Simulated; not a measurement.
Run report: C4H8Si, single-point calculation

- system: C4H8Si, SMILES C=C1[SiH2]C1C
- method: RKS r2SCANh-d3bjatm/cc-pVTZ-DK

The geometry comes from this level: PBE0-D4/def2-TZVP. Figures and captions count atoms from 1; the log counts them from 0 in places.

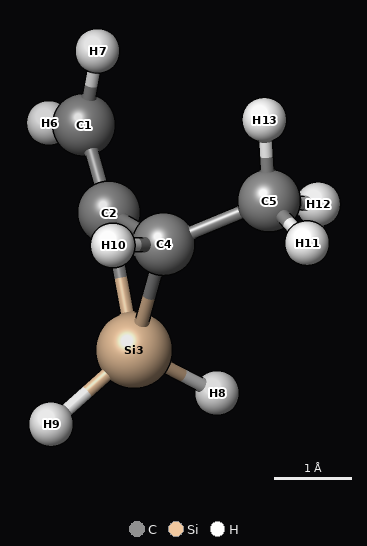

*The input geometry (ball-and-stick view, seen at a tilt; atoms are numbered from 1 in the order of the input).*

Input
```yaml
crystal:
  periodic: [false, false, false]
  atoms:
    - {symbol: C, position_ang: [-0.932870, 1.775202, 0.398401]}
    - {symbol: C, position_ang: [-0.126461, 0.745778, 0.582748]}
    - {symbol: Si, position_ang: [0.581461, -0.642972, 1.518477]}
    - {symbol: C, position_ang: [0.665114, -0.187015, -0.299151]}
    - {symbol: C, position_ang: [-0.039009, -0.909042, -1.424213]}
    - {symbol: H, position_ang: [-1.457987, 2.240847, 1.226100]}
    - {symbol: H, position_ang: [-1.101643, 2.201175, -0.589068]}
    - {symbol: H, position_ang: [-0.310965, -1.736546, 1.965886]}
    - {symbol: H, position_ang: [1.779610, -0.457103, 2.367957]}
    - {symbol: H, position_ang: [1.639121, 0.220862, -0.580615]}
    - {symbol: H, position_ang: [0.577134, -1.719417, -1.820406]}
    - {symbol: H, position_ang: [-0.983387, -1.339621, -1.082525]}
    - {symbol: H, position_ang: [-0.269616, -0.226948, -2.248792]}
basis:
  gaussian: {orbitals: cc-pVTZ-DK}
hamiltonian: {xc: {name: r2SCANh}, dispersion: d3bjatm}
output: {forces: true}
```

Launch command:
```bash
dft run in.yaml --threads 4 --pin off --events-out ev --progress --plain --max-ram 10444MiB
```

The program's output
```
Functional definition: r2SCANh
  name "r2SCANh"
  cite "Bursch, Neugebauer, Ehlert & Grimme, J. Chem. Phys. 156, 134105 (2022) doi:10.1063/5.0086040"
  cite "Furness, Kaplan, Ning, Perdew & Sun, J. Phys. Chem. Lett. 11, 8208 (2020) doi:10.1021/acs.jpclett.0c02405"
  cite "Furness, Kaplan, Ning, Perdew & Sun, J. Phys. Chem. Lett. 11, 9248 (2020) doi:10.1021/acs.jpclett.0c03077"
  parent r2scan
  parameter a = 0.1
  parameter k0 = 0.174
  parameter k1 = 0.065
  parameter a1 = 4.9479
  exchange = (1 - a)*r2scan_x(k0 = k0, k1 = k1, a1 = a1) + a*exact_x
  correlation = r2scan_c
1409 factors; their error is unknown
mean field evaluation 1: about -12158.1624 eV, gradient 7.0e1 eV
mean field evaluation 2: about -12136.1870 eV, gradient 1.1e2 eV
mean field evaluation 4: about -12170.0089 eV, gradient 1.1e1 eV
mean field evaluation 8: about -12170.3111 eV, gradient 2.3e-1 eV
mean field evaluation 16: about -12170.2897 eV, gradient 4.0e-4 eV
mean field -12170.28972720 eV, -447.2498981561 hartree, gradient 2.0e-5 eV, S^2 0.000000; 0 other end points of the search recorded, 0 dependent functions left out
the calculation of the forces begins
reference -12170.28973946 eV, -447.2498986063 hartree; 23, 23 occupied and 243, 243 virtual orbitals, 1409 factors
Total energy: -12170.37738250 eV, -447.2531194287 hartree
Relativity: scalar
Atom 0 at    -0.932870     1.775202     0.398401 Å, force    -0.053161     0.051462    -0.006950 eV/Å
Atom 1 at    -0.126461     0.745778     0.582748 Å, force    -0.023122     0.060171    -0.043352 eV/Å
Atom 2 at     0.581461    -0.642972     1.518477 Å, force     0.028999    -0.090753     0.152842 eV/Å
Atom 3 at     0.665114    -0.187015    -0.299151 Å, force     0.090828     0.086929    -0.061278 eV/Å
Atom 4 at    -0.039009    -0.909042    -1.424213 Å, force    -0.064415    -0.067643    -0.100660 eV/Å
Atom 5 at    -1.457987     2.240847     1.226100 Å, force     0.040882    -0.039288    -0.068487 eV/Å
Atom 6 at    -1.101643     2.201175    -0.589068 Å, force     0.017277    -0.033434     0.066625 eV/Å
Atom 7 at    -0.310965    -1.736546     1.965886 Å, force     0.008648     0.012012    -0.009655 eV/Å
Atom 8 at     1.779610    -0.457103     2.367957 Å, force    -0.014232    -0.003190    -0.014233 eV/Å
Atom 9 at     1.639121     0.220862    -0.580615 Å, force    -0.072454    -0.030026     0.014445 eV/Å
Atom 10 at     0.577134    -1.719417    -1.820406 Å, force    -0.050904     0.063468     0.029566 eV/Å
Atom 11 at    -0.983387    -1.339621    -1.082525 Å, force     0.075052     0.038041    -0.021814 eV/Å
Atom 12 at    -0.269616    -0.226948    -2.248792 Å, force     0.016601    -0.047749     0.062950 eV/Å
Dipole moment:     0.022512    -0.040384    -0.070744 e Å
```

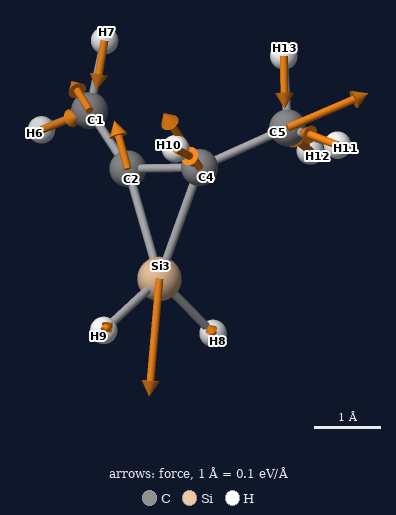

*Forces on the atoms as orange arrows (ball-and-stick view, seen at a tilt; atoms are numbered from 1 in the order of the input).*

The largest act on Si3 (0.18 eV/Å); C4, C5 (0.14 eV/Å); H6, H11, H12 (0.09 eV/Å); H10, H13 (0.08 eV/Å), among others. The geometry is not a stationary point of this energy.

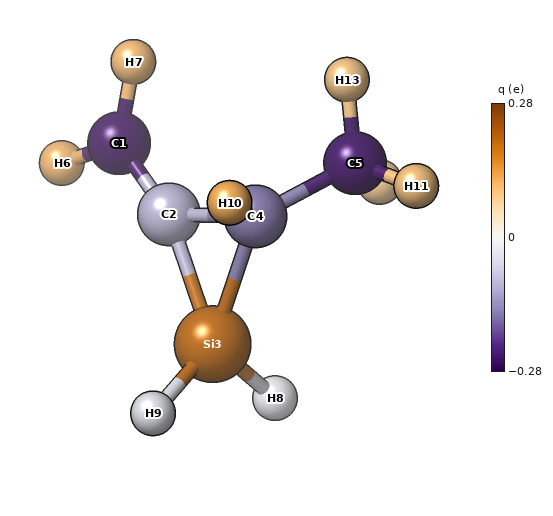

*Mulliken charges, as the colour of each atom (ball-and-stick view, seen at a tilt; atoms are numbered from 1 in the order of the input; Mulliken charges depend strongly on the basis).*

By element: C −0.27 to −0.10, Si +0.21 and H −0.03 to +0.13 e.

Summary

```csv
quantity,value
outcome,converged
total energy,−12170.3774 eV
mean-field energy,−12170.2897 eV
dispersion energy,−0.0876 eV
SCF solution under orbital rotations,stable
largest force (length of the vector),0.180 eV/Å
dipole moment,0.41 D
hardware,"4 threads of INTEL XEON PLATINUM @ 2.10GHz, 23 GiB of memory available, shared host"
wall time,4 s (CPU time 14 s)
peak memory,0.83 GiB
```

Hardware used: 4 threads of Intel Xeon Platinum 8581C. The machine was shared with other jobs. The program was a development build.
